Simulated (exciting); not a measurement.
The O K edge of atom 5 in ScCuO2, space group P6_3/mmc, with 1 Cu at 1.83 Å and 3 Sc at 2.12 Å (distorted tetrahedral, site symmetry 3m), was computed at 2 levels: exchange and screened direct term (singlet BSE) and independent particles. Common settings: exciting, all-electron LAPW+lo, LDA, 5×5×1 shifted k points, 45 conduction bands, |G+q| up to 3 bohr⁻¹, full RPA screening with nempty = 75, Lorentzian half width 0.45 eV.

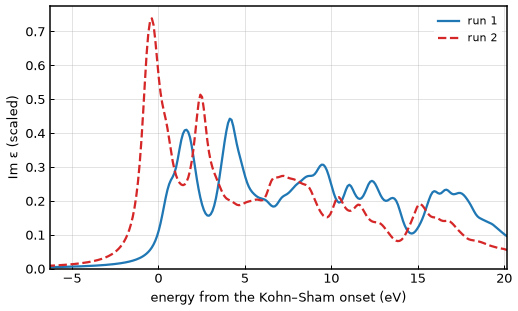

Energy from the Kohn–Sham onset, core level to the lowest empty state found on the meshes used; all runs on one relative scale.

Q: Which run is which, and why?

Run 1: independent particles; highest local maximum in the window at 4.1 eV. Run 2: exchange and screened direct term (singlet BSE); highest local maximum in the window at -0.4 eV. The attractive direct term pulls weight down: the curves pass 0.11 at 0.0 and -1.7 eV in the order of the runs. Fine structure above the first lines is partly noise of the 25-point mesh.

Wall times in the study that this comes from, which may hold more runs than are used here (exciting, LDA, LAPW, ScCuO2, 8 atoms), on shared hosts:

| run | k-mesh | empty bands | hardware | runs | wall time |
| --- | --- | --- | --- | --- | --- |
| SCF | 6×6×1 | – | 2 MPI ranks of Arm Neoverse V1 | 2 | 4.3 min each |
| core-level BSE | 5×5×1 | 45 | 2 MPI ranks of Arm Neoverse V1 | 1 | 26 min |
| independent-particle core spectrum, from stored matrix elements | 5×5×1 | 45 | 2 threads of Arm Neoverse V1 | 1 | 3 s |

Each time is that of one step. Some steps read the files of earlier runs, which need not all be listed here.

[Hosts, paths, dates, database ids (printed as entryN), source tags and the programs' standing remarks are cut or masked in the printed files.]
